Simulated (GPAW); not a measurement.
# How TiS2 absorbs and reflects light

Aim: the dielectric function of TiS2, and the optical constants that follow from it. The cell comes from an older database entry, whose edges can differ from later determinations, mostly by under a per cent.

Calculated with GPAW 26.7.0; DFT, LDA, plane-wave PAW (GPAW data sets), scalar-relativistic, RPA, optical limit.

The database entry behind the starting cell is an old determination (1949), so it need not match the best structure at ambient conditions.

## Step 1: The starting structure

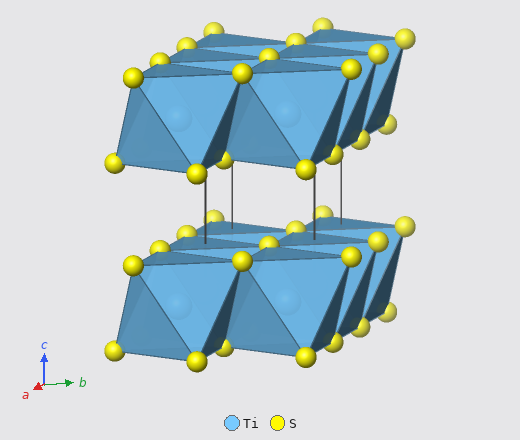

The cell as given, slightly off an axis (titanium blue, sulfur yellow). 2×1×1 cells are drawn. Some periodic images of atoms are drawn too.

## Step 2: Ground state

First the ground state: is it a metal or has it a gap?

This step: DFT, LDA, plane-wave PAW (GPAW data sets), scalar-relativistic, ground state (GPAW 26.7.0).

The input, gs.py:

```python
from ase import Atoms
from ase.dft.bandgap import bandgap
from gpaw import GPAW, PW, FermiDirac

atoms = Atoms(['Ti', 'S', 'S'],
              cell=[[3.411999999993, 0.000000000000, 0.000000000000],
                    [-1.705999999996, 2.954878677706, 0.000000000000],
                    [0.000000000000, 0.000000000000, 5.695000000000]],
              scaled_positions=[[0.000000000000, 0.000000000000, 0.000000000000],
                                [0.666666666667, 0.333333333333, 0.750000000000],
                                [0.333333333333, 0.666666666667, 0.250000000000]],
              pbc=[True, True, True])
atoms.calc = GPAW(mode=PW(500), xc='LDA', kpts={'size': (9, 9, 4), 'gamma': True},
                  occupations=FermiDirac(0.05), maxiter=150, txt='gs.txt')
print('energy (eV)', atoms.get_potential_energy())
print('Fermi level (eV)', atoms.calc.get_fermi_level())
print('valence electrons', atoms.calc.get_number_of_electrons())
print('gap (eV)', bandgap(atoms.calc, output=None)[0])
print('direct gap (eV)', bandgap(atoms.calc, direct=True, output=None)[0])
atoms.calc.write('gs.gpw')
```

Run with:

```console
$ OMP_NUM_THREADS=1 python gs.py
```

Numbers of over 12 decimals in the logs are rounded to 6 here.

The program printed:

```text
__  _  _
 | _ |_)|_||  |
 |__||  | ||/\| - 26.7.0

Versions:
  Python: 3.12.14
  ASE:    3.29.0
  Numpy:  2.5.5
  Scipy:  1.18.1
  Libxc:  7.0.0

Input parameters:
  mode=PW(ecut=500.0),
  kpts=MonkhorstPack(size=(9, 9, 4), gamma=True),
  maxiter=150,
  occupations=Occupations(name='fermi-dirac', width=0.05, fixmagmom=False),
  xc=XC(name='LDA')

Diagonalizing LCAO Hamiltonian
Converting LCAO to pw mode

            S

         S

       Ti

Atoms  # Å, Bohr magnetons
|   | symbol |         x |        y |        z |    initial magnetic moments |
| 0 |     Ti |  0.000000 | 0.000000 | 0.000000 | ( 0.0000,  0.0000,  0.0000) |
| 1 |      S |  1.706000 | 0.984960 | 4.271250 | ( 0.0000,  0.0000,  0.0000) |
| 2 |      S | -0.000000 | 1.969919 | 1.423750 | ( 0.0000,  0.0000,  0.0000) |

Unit cell  # Å
| periodic |         x |        y |        z |  lengths |     angles |
|      yes |  3.412000 | 0.000000 | 0.000000 | 3.412000 |  90.000000 |
|      yes | -1.706000 | 2.954879 | 0.000000 | 3.412000 |  90.000000 |
|      yes |  0.000000 | 0.000000 | 5.695000 | 5.695000 | 120.000000 |

Number of symmetries: 12
Symmetry operations  # r_c * U_cc + t_c -> r_c
|    | kind |            matrix            |
|  0 |  σ   |  1, 1, 0,  0,-1, 0,  0, 0, 1 |
|  1 |  S6  |  1, 1, 0, -1, 0, 0,  0, 0,-1 |
|  2 |  E   |  1, 0, 0,  0, 1, 0,  0, 0, 1 |
|  3 |  C2  |  1, 0, 0, -1,-1, 0,  0, 0,-1 |
|  4 |  C2  |  0, 1, 0,  1, 0, 0,  0, 0,-1 |
|  5 |  C3  |  0, 1, 0, -1,-1, 0,  0, 0, 1 |
|  6 |  S6  |  0,-1, 0,  1, 1, 0,  0, 0,-1 |
|  7 |  σ   |  0,-1, 0, -1, 0, 0,  0, 0, 1 |
|  8 |  σ   | -1, 0, 0,  1, 1, 0,  0, 0, 1 |
|  9 |  i   | -1, 0, 0,  0,-1, 0,  0, 0,-1 |
| 10 |  C3  | -1,-1, 0,  1, 0, 0,  0, 0, 1 |
| 11 |  C2  | -1,-1, 0,  0, 1, 0,  0, 0,-1 |

BZ-sampling:
  Number of BZ points: 324
  Number of IBZ points: 43

  Monkhorst-Pack size: [9, 9, 4]
  Monkhorst-Pack shift: [0.0, 0.0, 0.125]

K-points  # in reciprocal-cell coordinates
|     |                                coordinates |     weight |
|   0 | (  0.00000000,   0.00000000,   0.00000000) | 0.00308642 |
|   1 | (  0.00000000,   0.00000000,   0.25000000) | 0.00617284 |
|   2 | (  0.00000000,   0.00000000,   0.50000000) | 0.00308642 |
|   3 | (  0.11111111,   0.00000000,  -0.25000000) | 0.01851852 |
|   4 | (  0.11111111,   0.00000000,   0.00000000) | 0.01851852 |
|   5 | (  0.11111111,   0.00000000,   0.25000000) | 0.01851852 |
|   6 | (  0.11111111,   0.00000000,   0.50000000) | 0.01851852 |
|   7 | (  0.22222222,  -0.11111111,   0.00000000) | 0.01851852 |
|   8 | (  0.22222222,  -0.11111111,   0.25000000) | 0.03703704 |
|   9 | (  0.22222222,  -0.11111111,   0.50000000) | 0.01851852 |
| ... |                                            |            |
|  42 | (  0.44444444,   0.44444444,   0.50000000) | 0.01851852 |

Plane wave coefficients: 1472
Cutoff: 500.0 eV

Spin-components: 1 (collinear spins)
Bands:           19
Projectors:      16
Spin-degeneracy: 2
Datatype:        complex128

Parallelization:
  kpt:    1
  domain: 1
  band:   1

Density:
  Valence electrons: 24.0
  Components: 1
  Grid points: [18 18 30]
  Charge: 0.0  # |e|

Potential:
  Grid points: [18 18 30]

species:
  Ti:
    name:    Titanium
    id:
    Z:       22.0
    valence: 12
    core:    10
    charge:  0.0  # [|e|]
    compensation charges:
      type: gauss
      rc: 0.38  # [Å]
      lmax: 2
    cutoffs:
      filter: 2.23  # [Å]
      core: 1.02  # [Å]
    projectors
    | kind |    occ | energy [eV] | rcut [Å] |
    |   3s |  2.000 |     -62.257 |    1.270 |
    |   4s |  2.000 |      -4.593 |    1.270 |
    |   3p |  6.000 |     -38.791 |    1.058 |
    |   4p |  0.000 |      -1.536 |    1.058 |
    |   3d |  2.000 |      -4.463 |    1.058 |
    |    d |        |      22.748 |    1.058 |

    Using partial waves for Ti as LCAO basis

  S:
    name:    Sulfur
    id:
    Z:       16.0
    valence: 6
    core:    10
    charge:  0.0  # [|e|]
    compensation charges:
      type: gauss
      rc: 0.24  # [Å]
      lmax: 2
    cutoffs:
      filter: 1.77  # [Å]
      core: 1.66  # [Å]
    projectors
    | kind |    occ | energy [eV] | rcut [Å] |
    |   3s |  2.000 |     -17.278 |    0.974 |
    |   3p |  4.000 |      -7.106 |    0.979 |
    |    s |        |       9.933 |    0.974 |
    |    p |        |      20.105 |    0.979 |
    |    d |        |       0.000 |    0.900 |

    Using partial waves for S as LCAO basis

Reference energy: -44823.116946  # eV

eigensolver:
  PPCG
  Converge bands: occupied
  niter=2

density mixing:
  MSR1-Mixer
  Pratt-step length: 0.05
  Maximum mixing coefficient: 0.75
  Old densities: 10
  SVD Regularization: 0.005
  Good broyden scale: 1.0
  Trust region scale: 1.0
  Backstep threshold: 4.0
  History deletion threshold: 6.0
  Fourier metric: weight=20.0, sigma=0.015

occupation numbers:
  Fermi-Dirac:
    width: 0.0500  # eV

poisson solver:
  ecut: 4000.0  # eV

xc functional:
  name: None

convergence criteria:
- Maximum [total energy] change in last 3 cyles: 0.0005 eV / valence electron
- Maximum integral of absolute [dens]ity change: 0.0001 electrons / valence electron
- Maximum integral of absolute [eigenst]ate change: 4e-08 eV^2 / valence electron
maximum number of iterations: 150

SCF iterations
|iter     |      energy | eigst |  dens |
|iter:   1||  -21.599628 | +0.14 |       |
|iter:   2||  -21.362522 | -1.81 | -1.06 |
|iter:   3||  -20.826999 | -1.35 | -1.13 |
|iter:   4||  -20.817358 | -2.60 | -1.56 |
|iter:   5||  -20.817522c| -3.41 | -1.83 |
|iter:   6||  -20.816553c| -3.89 | -2.40 |
|iter:   7||  -20.816263c| -4.73 | -2.83 |
|iter:   8||  -20.816276c| -6.00 | -3.49 |
|iter:   9||  -20.816274c| -7.34 | -4.35c|
|iter:  10||  -20.816275c| -7.73c| -4.80c|

Converged in 10 steps
SCF loop duration: 22.542 s (2.254 s/step)
Energy contributions relative to reference atoms: (reference = -44823.116946)

Energy contributions:
  Kinetic:          15.702133
  Coulomb:         -18.595856
  Zero:              0.127143
  External:          0.000000
  Xc:              -18.046454
  Entropy:          -0.006480
  Spinorbit:         0.000000
  ----------------------------
  Free energy:     -20.819515
  Extrapolated:    -20.816275

dipole moment: (-5.476871, -9.486219, -18.282990)  # |e|*Ang

Fermi level: 5.603
Eigenvalues  # (at kpt = [0.000, 0.000, 0.000])
| band index |      eig [eV] | occ [0-2] |
|          0 |       -51.395 |     2.000 |
|          1 |       -27.946 |     2.000 |
|          2 |       -27.904 |     2.000 |
|          3 |       -27.904 |     2.000 |
|          4 |        -8.091 |     2.000 |
|          5 |        -6.386 |     2.000 |
|          6 |         0.237 |     2.000 |
|          7 |         2.863 |     2.000 |
|          8 |         2.863 |     2.000 |
|          9 |         5.612 |     0.913 |
|         10 |         5.712 |     0.206 |
|         11 |         5.712 |     0.206 |
|         12 |         6.060 |     0.000 |
|         13 |         6.060 |     0.000 |
|         14 |         6.453 |     0.000 |
|         15 |         9.073 |     0.000 |
|         16 |         9.073 |     0.000 |
|        ... |               |           |
|         18 |        12.208 |     0.000 |

No gap
No difference between direct/indirect transitions

--- standard output ---
energy (eV) -20.816275
Fermi level (eV) 5.603354
valence electrons 24.0
gap (eV) 0.0
direct gap (eV) 0.0
```

Elapsed: 26 s, on 1 thread of Arm Neoverse V1, shared host; peak memory 0.16 GiB.

Read-outs, printed or worked out from the files:

```
energy       : -20.82 eV
Fermi energy : 5.603 eV
electrons    : 24
```

There are states at the Fermi level within the smearing, so the occupations stay smeared and the carriers get a Drude term.

## Step 3: Bands for the response

At the fixed density, many empty bands are solved on the mesh of the response, since the spectrum sums over them.

This step: DFT, LDA, plane-wave PAW (GPAW data sets), scalar-relativistic, bands at fixed density (GPAW 26.7.0).

The input, nscf.py:

```python
from ase.dft.bandgap import bandgap
from gpaw import GPAW, FermiDirac

calc = GPAW('gs.gpw').fixed_density(kpts={'size': (18, 18, 12), 'gamma': True}, nbands=47, convergence={'bands': 41},
                                    occupations=FermiDirac(0.05), txt='nscf.txt')
print('gap (eV)', bandgap(calc, output=None)[0])
print('direct gap (eV)', bandgap(calc, direct=True, output=None)[0])
print('top band over the Fermi level (eV)', min(calc.get_eigenvalues(kpt=k)[40] for k in range(len(calc.get_ibz_k_points()))) - calc.get_fermi_level())
calc.write('full.gpw', mode='all')
```

Run with:

```console
$ OMP_NUM_THREADS=1 python nscf.py
```

The program printed:

```text
Diagonalizing LCAO Hamiltonian
Converting LCAO to pw mode
convergence criteria:
- Maximum integral of absolute [eigenst]ate change: 4e-08 eV^2 / valence electron
maximum number of iterations: 150

SCF iterations
|iter     |      energy | eigst |  dens |
|iter:   1||             | +3.42 |       |
|iter:   2||             | +2.06 |       |
|iter:   3||             | +1.11 |       |
|iter:   4||             | +0.02 |       |
|iter:   5||             | -0.97 |       |
|iter:   6||             | -1.96 |       |
|iter:   7||             | -2.86 |       |
|iter:   8||             | -3.88 |       |
|iter:   9||             | -4.79 |       |
|iter:  10||             | -5.79 |       |
|iter:  11||             | -6.65 |       |
|iter:  12||             | -7.32 |       |
|iter:  13||             | -7.88c|       |
SCF steps: 13
  __  _  _
 | _ |_)|_||  |
 |__||  | ||/\| - 26.7.0

Versions:
  Python: 3.12.14
  ASE:    3.29.0
  Numpy:  2.5.5
  Scipy:  1.18.1
  Libxc:  7.0.0

Input parameters:
  mode=PW(ecut=500.0),
  convergence={'bands': 41},
  gpts=array([18, 18, 30]),
  kpts=MonkhorstPack(size=(18, 18, 12), gamma=True),
  maxiter=150,
  nbands=47,
  occupations=Occupations(name='fermi-dirac', width=0.05, fixmagmom=False),
  parallel={},
  xc=XC(name='LDA')

--- standard output ---
gap (eV) 0.0
direct gap (eV) 0.0
top band over the Fermi level (eV) 25.456008
```

It took 10 min on 1 thread; peak memory 0.72 GiB.

## Step 4: Dielectric function, RPA

Transitions between filled and empty bands, summed over the zone, give the optical response, so mesh, band count and broadening shape it.

The induced potential is part of this response.

This step: DFT, LDA, plane-wave PAW (GPAW data sets), scalar-relativistic, RPA, optical limit (GPAW 26.7.0).

The input, df.py:

```python
from gpaw.response.df import DielectricFunction

df = DielectricFunction('full.gpw', frequencies={'type': 'nonlinear', 'domega0': 0.03, 'omega2': 8},
                        ecut=50,
                        eta=0.1,
                        nbands=41,
                        rate=0.03,
                        txt='df.txt')
for direction in ['x', 'z']:
    df.get_dielectric_function(xc='RPA', direction=direction, filename=f'df_{direction}.csv')
```

Run with:

```console
$ OMP_NUM_THREADS=1 python df.py
```

The program printed:

```text
Using integrator: PointIntegrator
NonLinearFrequencyDescriptor(from 0.000 to 87.150 eV, 528 points)
Nonperiodic BCs:  [False False False]
Using integrator: PointIntegrator
NonLinearFrequencyDescriptor(from 0.000 to 87.150 eV, 528 points)
Nonperiodic BCs:  [False False False]
Using integrator: PointIntegrator

Calculating chi0 body with:
    Ground state adapter containing:
    Number of spins: 1
    Number of kpoints: 3888
    Number of irreducible kpoints: 394
    Number of completely occupied states: 9
    Number of partially occupied states: 14

    Linear response parametrization:
    q_c: [0.0, 0.0, 0.0]
    Number of frequency points: 528
    Planewave cutoff: 50.0
    Number of bands: 41
    Number of planewaves: 37
    Broadening (eta): 0.1

Integrating chi0 body.

Symmetries of q_c:
    Direct symmetries (Uq -> q): 12
    Indirect symmetries (TUq -> q): 0
In total 12 allowed symmetries.

394 groups of equivalent kpoints. 89.866255% reduction.

Integral kind: spectral function

Calculating chi0 optical extensions with:
    Ground state adapter containing:
    Number of spins: 1
    Number of kpoints: 3888
    Number of irreducible kpoints: 394
    Number of completely occupied states: 9
    Number of partially occupied states: 14

    Linear response parametrization:
    Number of frequency points: 528
    Planewave cutoff: 50.0
    Number of bands: 41
    Number of planewaves: 37
    Broadening (eta): 0.1
Integrating chi0 head and wings.

Symmetries of q_c:
    Direct symmetries (Uq -> q): 12
    Indirect symmetries (TUq -> q): 0
In total 12 allowed symmetries.

394 groups of equivalent kpoints. 89.866255% reduction.

Integral kind: spectral function wings

Calculating drude chi0 with:
    Number of frequency points:528
    Plasma frequency decay rate: 0.03 eV

    Ground state adapter containing:
    Number of spins: 1
    Number of kpoints: 3888
    Number of irreducible kpoints: 394
    Number of completely occupied states: 9
    Number of partially occupied states: 14

Symmetries of q_c:
    Direct symmetries (Uq -> q): 12
    Indirect symmetries (TUq -> q): 0
In total 12 allowed symmetries.

394 groups of equivalent kpoints. 89.866255% reduction.

Integral kind: intraband
Plasma frequency:
[[1.24+0.j 0.  -0.j 0.  +0.j]
 [0.  -0.j 1.24+0.j 0.  +0.j]
 [0.  +0.j 0.  +0.j 0.95+0.j]]
```

It took 1.7 min on 1 thread; peak memory 0.31 GiB.

Read-outs, printed or worked out from the files:

| Item | Value |
| --- | --- |
| main peak of the optical conductivity above 1 eV, first axis | 4.589 eV |

Some rows of df_x.csv (energy; Re and Im without local fields; Re and Im with them):

```text
0.000000, 1733.346018, 0.000000, 1732.185967, 0.000000
0.555532, 20.247475, 8.083792, 19.056247, 7.792962
1.143969, 20.805372, 16.931847, 19.713599, 15.878520
1.768324, 0.967508, 22.409187, 1.883173, 22.179949
2.431988, 2.567294, 6.179948, 2.126472, 6.204424
3.138794, 5.528769, 8.544520, 4.848519, 8.381914
3.893091, 3.402629, 9.955882, 3.041565, 9.172959
4.699832, -1.215599, 9.660527, -0.829494, 9.299566
5.564682, -1.675060, 5.309276, -1.735828, 5.368160
6.494155, -1.592069, 3.030344, -1.890384, 2.990168
7.495775, 1.138203, 1.762645, 0.665016, 1.754247
8.578281, 2.334814, 3.515816, 1.421501, 3.140148
9.751884, 0.412236, 5.217957, 0.032254, 4.081643
11.028587, -0.297027, 4.146748, -0.334143, 2.553345
12.422601, -1.172964, 2.955691, -0.237795, 1.942977
13.950874, -1.516667, 1.871833, -0.394871, 1.797878
15.633783, -0.988650, 0.820983, -0.325716, 0.998027
17.496047, -0.468979, 0.517607, 0.018208, 0.851670
19.567954, -0.069681, 0.220933, -0.032691, 0.566416
```

(Part 1 of 2 ends here.)

[Machine, clock and banner lines and Python warnings are left out of the logs.]

[Logs are printed without paths, hosts, clocks, repeated set-up lines and the standing remarks that a program may print on its own settings, such as how far it seeks lower states.]

[Hosts, paths, dates, database ids (printed as entryN), source tags and the programs' standing remarks are cut or masked in the printed files.]
